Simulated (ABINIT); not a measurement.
# The crystal structure of HfS₂

HfS₂ (space group P3̄m1, No. 164), with a = 3.609 Å and c = 5.757 Å. This is the relaxed structure, by PBE with D3(BJ) dispersion in ABINIT.

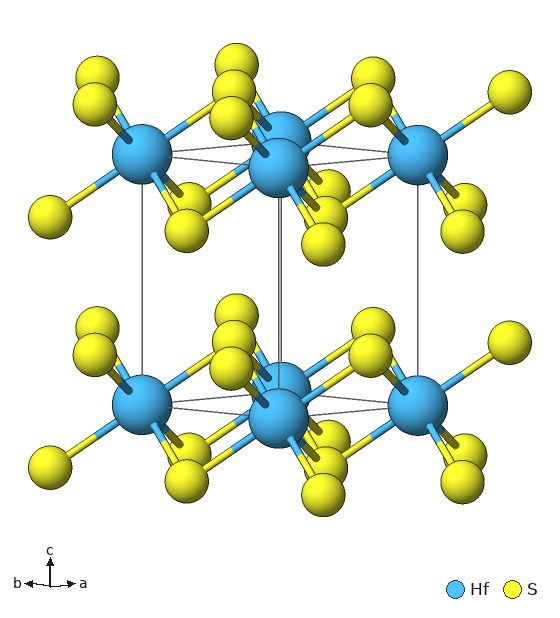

Thin lines mark the conventional cell. Atoms beyond the cell are drawn where they complete the neighbours of those inside.

**By how many S atoms is Hf surrounded, and in which shape?** Six S, at the corners of a regular octahedron, 2.54 Å away.

**And seen from S: to which atoms is it bound?** To three Hf.

**Which formula do these two numbers give?** Each Hf has 6 bonds to S and each S has 3 to Hf, so there are 6/3 = 2 S for each Hf: HfS₂.

Measured cost: 2.8 min on 8 MPI ranks of Intel Xeon at 2.70GHz, shared host (ABINIT, relax cell and atoms, PBE+D3(BJ), HfS2, 3 atoms, k-mesh 6×6×4, cutoff 544.2 eV).
